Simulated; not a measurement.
# The self-interstitial Si_i (6-fold void) in SiO2 (P3_121) at charge 0, part 2 of 2

One charge state (0) of a self-interstitial in SiO2 (P3_121), run in a cell of 72 host atoms with 1 Si put in.

Plane-wave PAW DFT, r2SCAN; relaxation and single points of a defect supercell.

So far: The starting structure; Relaxing the atoms, r2SCAN.

### Step 2. Relaxing the atoms, r2SCAN (continued)

Level of this step: plane-wave PAW DFT, r2SCAN; relaxation of all atoms of a defect supercell; PAW set soft_1.

Step by step:

| step | energy less that of the first step (eV) | largest force component (eV/Å) |
| --- | --- | --- |
| 1 | 0.0000 | 5.4378 |
| 2 | -3.2647 | 3.8322 |
| 3 | -5.8664 | 1.3304 |
| 4 | -6.4793 | 0.8002 |
| 5 | -6.7491 | 0.9633 |
| 6 | -6.8964 | 0.3438 |
| 7 | -6.8436 | 0.3441 |
| 8 | -6.9852 | 0.0805 |
| 9 | -6.9966 | 0.0842 |
| 10 | -6.9925 | 0.0820 |
| 11 | -6.9937 | 0.1864 |
| 12 | -7.0003 | 0.0433 |
| 13 | -7.0010 | 0.0122 |
| 14 | -7.0010 | 0.0122 |

Relaxation steps 7, 10, 11 were tried and not accepted.

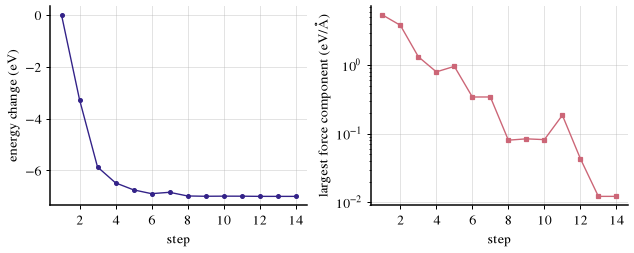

Energy and largest force along the relaxation.

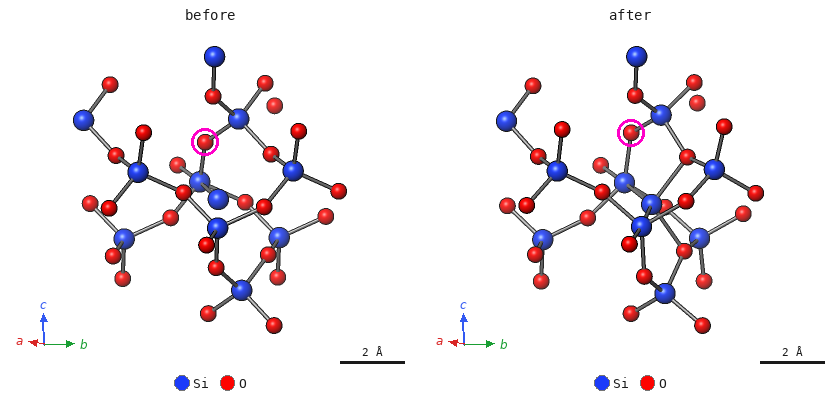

Before and after: the atoms that start within 5 Å of the centre. O8, which moves most, is ringed if it is among them. Bonds to atoms that aren't drawn are left out.

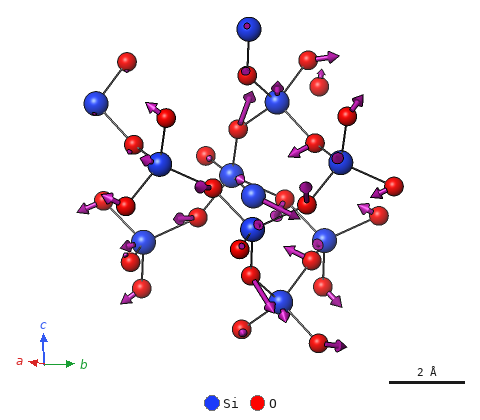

Displacements in the relaxation from the typed sites near the centre, exaggerated, the mean shift taken out; the longest in the cell stands for 0.43 Å. Bonds to atoms that aren't drawn are left out.

The atoms that moved most (Å, from the sites as typed, ahead of the random displacement, the mean shift of all atoms taken out):

```
atom      dx      dy      dz  length
  O8  -0.296  -0.001   0.317   0.433
 O49   0.148   0.256  -0.314   0.431
Si73  -0.145   0.308  -0.174   0.382
 O41   0.300   0.119   0.146   0.354
  O7  -0.250  -0.199  -0.141   0.349
 O23  -0.126  -0.249   0.005   0.279
 O43   0.276  -0.017  -0.004   0.277
 O51  -0.186   0.134  -0.021   0.230
```

The largest force component ends at 0.0122 eV/Å, within the tolerance of 0.02 eV/Å. The energy fell by 7.00 eV, counted from the randomly displaced start.

Neighbours of Si73 at the end:

```csv
atom,distance (Å)
O42,1.919
O18,1.920
Si37,2.399
Si3,2.401
O43,2.699
O23,2.703
O49,2.801
O8,2.802
```

Among the atoms that came to bonding distance: O18–Si73 1.92 Å (from 2.44).

### Step 3. Single point

The relaxed structure is kept and the sampling changed to a 2×2×2 shifted mesh. This run also reports how far each state near the gap is spread.

The sampling is now a 2×2×2 shifted mesh.

Contents of q0.point/input.yaml:

```yaml
crystal:
  checkpoint: "../q0.relax.run"
  host: checkpoint
basis:
  ecutwfc: 500
  xc_grid: 2
hamiltonian:
  xc: r2scan
  pseudopotentials: { kind: paw, paw: { folder: soft_1 } }
kpoints:
  mp_grid: { grid: [2, 2, 2], shift: [0.5, 0.5, 0.5] }
scf:
  occupations: { method: fermi_dirac, width: 0.01 }
  max_iter: 80
output:
  forces: true
  eigenvalues: true
  charged_corrections:
    epsilon: [2.49, 2.49, 2.52]
    static_epsilon: [4.64, 4.64, 4.86]
    defect_position: [0.496901, 0.162989, 0.099574]
  eigenstates: { localisation: true }
  populations: true
  band_densities: [{ bands: [v1, v1] }, { bands: [c1, c1] }]
  write_density: true
  write_potential: true
  volumetric_format: npy
checkpoint:
  read: "../q0.relax.run"
  write: "../q0.point.run"
  compress: false
  write_wavefunctions: false
  write_every: 100000
```

The run is started by

```sh
$ dft run input.yaml --threads 8 --pin off --max-ram 22609MiB --backend cpu --events-out ev --progress --plain --runs-dir out
```

Numbers of over 12 decimals in the logs are rounded to 6 here.

Log:

```text
[...]
crystal.checkpoint: the structure is that of <dir>, a `relax` run, at its step 14: its result, under r2scan at a charge of 0 e; 73 atoms read, 0 with a starting moment; crystal.structure_sha256 for this input is
[...]
Crystal: 73 atoms, lattice volume = 908.797 Å³
Basis set: ecut = 500 eV, 23025 PW (Γ), exchange–correlation on 144×144×160 points (8 copies of the dense FFT grid, shifted against one another)
Bands: 267, of which v1, the nominal top of the filled ones, is band 194 counted from 1 (193 counted from 0)
Symmetry: 1 space group operations
[...]
k-points: 4 of 8 (time reversal used)
[...]
SCF iter   5: F=-43354.928248 eV  HF=-43354.928248 eV  |F-HF|=9.39e-9  |Δ(HF+E_count)|=   4.76e-8  Δρ=1.72e-6  dr2=2.02e-8  dr2_τ=2.39e-9  ethr=2.58e-11  ⟨swp⟩=13.8  Hψ=8150  notcnv=0
SCF 1 converged in 5 iterations: F = -43354.928248 eV  dr2 = 2.02e-8
[...]
SCF converged after 5 iterations
Free energy (F): -43354.928248 eV
[...]
Internal energy: -43354.928248 eV  (E = F + TS)
E sigma→0 (E₀):  -43354.928248 eV
Fermi energy:    7.077138 eV
[...]
--- Forces (eV/Å), atoms counted from 1 ---
  atom   1  Si    -0.00162261    -0.00183640     0.00173708
  atom   2  Si    -0.00217382    -0.00280630     0.00166487
  atom   3  Si    -0.00982273     0.00073173     0.00437049
  [... 4 atoms left out ...]
  atom   8  O      0.01031605     0.00473477     0.01516703
  [... 9 atoms left out ...]
  atom  18  O      0.01117072     0.00076387     0.00885394
  [... 4 atoms left out ...]
  atom  23  O      0.00822240    -0.00899538    -0.00914241
  [... 13 atoms left out ...]
  atom  37  Si    -0.00050043    -0.00494198    -0.00578515
  atom  38  Si    -0.00163417    -0.00798188    -0.00133258
  [... 3 atoms left out ...]
  atom  42  O     -0.00205841    -0.00161671    -0.02216183
  atom  43  O      0.00205934    -0.00006731    -0.00175667
  [... 5 atoms left out ...]
  atom  49  O      0.00649104    -0.00446162     0.00615913
  [... 23 atoms left out ...]
  atom  73  Si    -0.01229885     0.00944243     0.00374534
  max |Σ_I F_I| component: 1.88e-3 eV/Å
--- Band table (eV) ---
[...]
[... further k-points left out ...]
--- Löwdin populations: 73 sites ---
  site symbol       q [e]
     0     Si      2.2236
     1     Si      2.1959
     2     Si      2.4411
  [... 4 atoms left out ...]
     7      O      6.7780
  [... 9 atoms left out ...]
    17      O      6.7199
  [... 4 atoms left out ...]
    22      O      6.8001
  [... 13 atoms left out ...]
    36     Si      2.4422
    37     Si      2.2270
  [... 3 atoms left out ...]
    41      O      6.7197
    42      O      6.8002
  [... 5 atoms left out ...]
    48      O      6.7780
  [... 23 atoms left out ...]
    72     Si      3.5368
  spilling = 0.013715 (of n_electrons = 388.000000)
--- Band densities, each state counted as filled ---
  window                                       electrons  max residual (eV)  cut levels
  bands: [v1, v1]                               2.000000             1.4e-9           0
  bands: [c1, c1]                               2.000000             2.1e-4           0
```

Elapsed: 69 s, on 8 threads of Arm Neoverse V2, shared host; peak memory 5.5 GiB.

Reading the cycles: dr2 is the Hartree energy of the density residual (eV), the measure of convergence; HF is the Harris–Foulkes estimate of the energy, which meets the free energy F at convergence.

Under r2SCAN at a 2×2×2 shifted mesh the largest force component on this structure is 0.02 eV/Å.

From eigenstates.tsv, first k-point; energies on the run's zero. The participation number counts the atoms that a state is spread over, of 73; bands count from 0.

```
spin  band  energy (eV)  occupation  participation  largest share on  share
both   188        2.271        2.00           14.6               O54   0.20
both   189        2.299        2.00           15.5               O24   0.19
both   190        2.509        2.00            8.9               O54   0.25
both   191        2.555        2.00            8.2               O24   0.25
both   192        3.520        2.00            6.7              Si73   0.32
both   193        5.472        2.00            5.9              Si73   0.36
both   194        8.689        0.00            5.6              Si73   0.39
both   195        9.326        0.00           10.1              Si73   0.28
both   196        9.945        0.00           46.6              Si73   0.09
both   197       10.462        0.00           62.4              Si73   0.03
both   198       10.530        0.00           59.4               O45   0.04
```

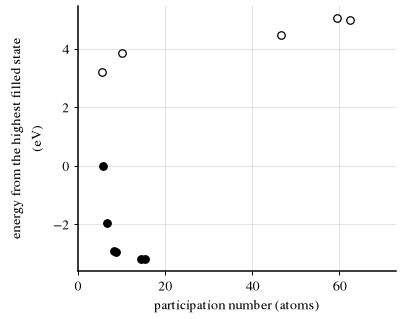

States next to the filling edge at the first k-point: energy against spread. Filled marks are occupied, open marks empty.

Under r2SCAN at the first k-point of a 2×2×2 shifted mesh, the highest filled state is spread over 6 of 73 atoms, and the lowest empty one, 3.22 eV above it, is spread over 6 of 73 atoms.

Löwdin populations of the atoms near the centre, and their excess over far atoms of the same element, which can also hold differences between inequivalent host sites (the log counts sites from 0):

```
atom  distance from the centre (Å)  electrons  excess
Si73                          0.39      3.537   1.336
 O42                          2.02      6.720  -0.071
 O18                          2.25      6.720  -0.071
 Si3                          2.26      2.441   0.240
Si37                          2.43      2.442   0.241
 O43                          2.49      6.800   0.009
 O23                          2.49      6.800   0.009
  O8                          2.60      6.778  -0.013
```

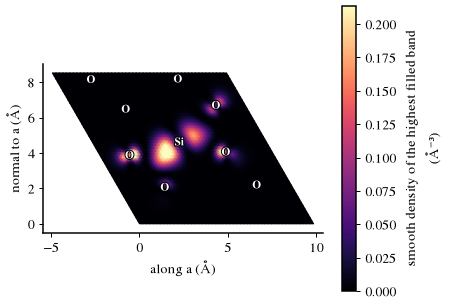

Smooth density of the highest filled band in the ab plane at fractional z = 0.100, through the centre, with atoms of O and Si within 0.45 Å of it.

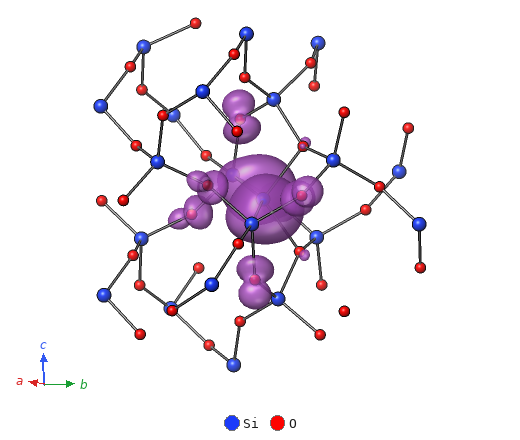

Surface of smooth density of the highest filled band = 0.036 Å⁻³, which holds about 70 % of the integral of its size. Atoms within 5.5 Å of the centre are drawn. Bonds to atoms that aren't drawn are left out.

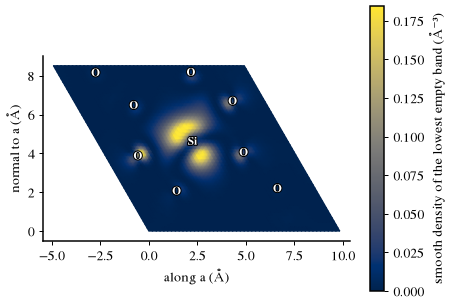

Smooth density of the lowest empty band in the ab plane at fractional z = 0.100, through the centre, with atoms of O and Si within 0.45 Å of it.

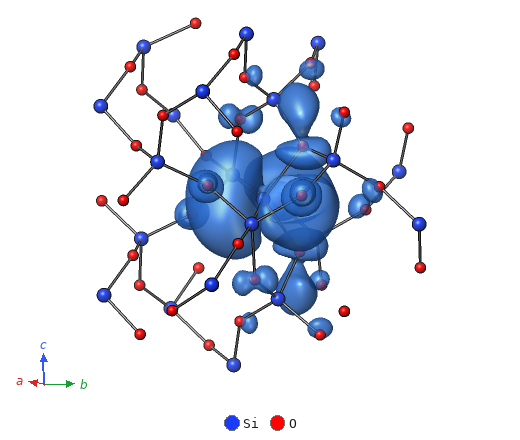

Surface of smooth density of the lowest empty band = 0.014 Å⁻³, which holds about 70 % of the integral of its size. Atoms within 5.5 Å of the centre are drawn. Bonds to atoms that aren't drawn are left out.

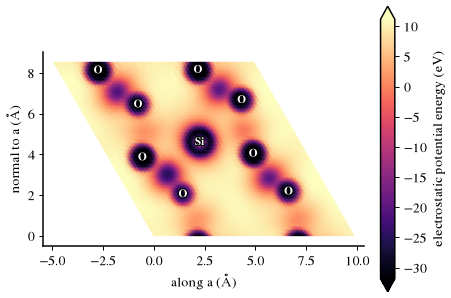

Electrostatic potential energy in the ab plane at fractional z = 0.100, through the centre, with atoms of O and Si within 0.45 Å of it. With pseudopotentials it is smooth inside the atoms' cores, unlike the true potential.

### Step 4. What came out

| Quantity | Value |
| --- | --- |
| charge | 0 |
| total moment | none, the run has no spin polarisation |
| energy gained in the first finished relaxation of this state as set up | 7.00 eV, from the start as set up |
| largest displacement from the places given at the start | 0.43 Å |
| neighbours of Si73 | O 1.92, O 1.92, Si 2.40, Si 2.40, O 2.70, O 2.70 Å |
| highest filled state at the first k-point | spread over 6 of 73 atoms |
| lowest empty state at the first k-point | 3.22 eV above it, spread over 6 of 73 atoms |

What this shows: At charge 0 the cell relaxes by 7.00 eV from its start (a figure that depends in part on that start) in its first finished relaxation; after the last one (r2SCAN) atoms stand up to 0.43 Å from the places given at the start; at the first k-point the highest filled state is spread over 6 of 73 atoms and the lowest empty one lies 3.22 eV above it. The energy fell by 7.001 eV from the randomly displaced start; against the sites as typed, O8 ends farthest off, by 0.43 Å, once the mean shift is taken out. What this leaves open: r2SCAN makes the gap too small and tends to spread out bound carriers.

[Logs are printed without paths, hosts, clocks, repeated set-up lines and the standing remarks that a program may print on its own settings, such as how far it seeks lower states.]

[Hosts, paths, dates, database ids (printed as entryN), source tags and the programs' standing remarks are cut or masked in the printed files.]

[A defect's name tells the site on which it was built; relaxed atoms can leave that site.]

[For some hosts the program warned that the k-mesh of the response run may be too coarse for force constants and the static dielectric constant; such warnings are not shown here.]
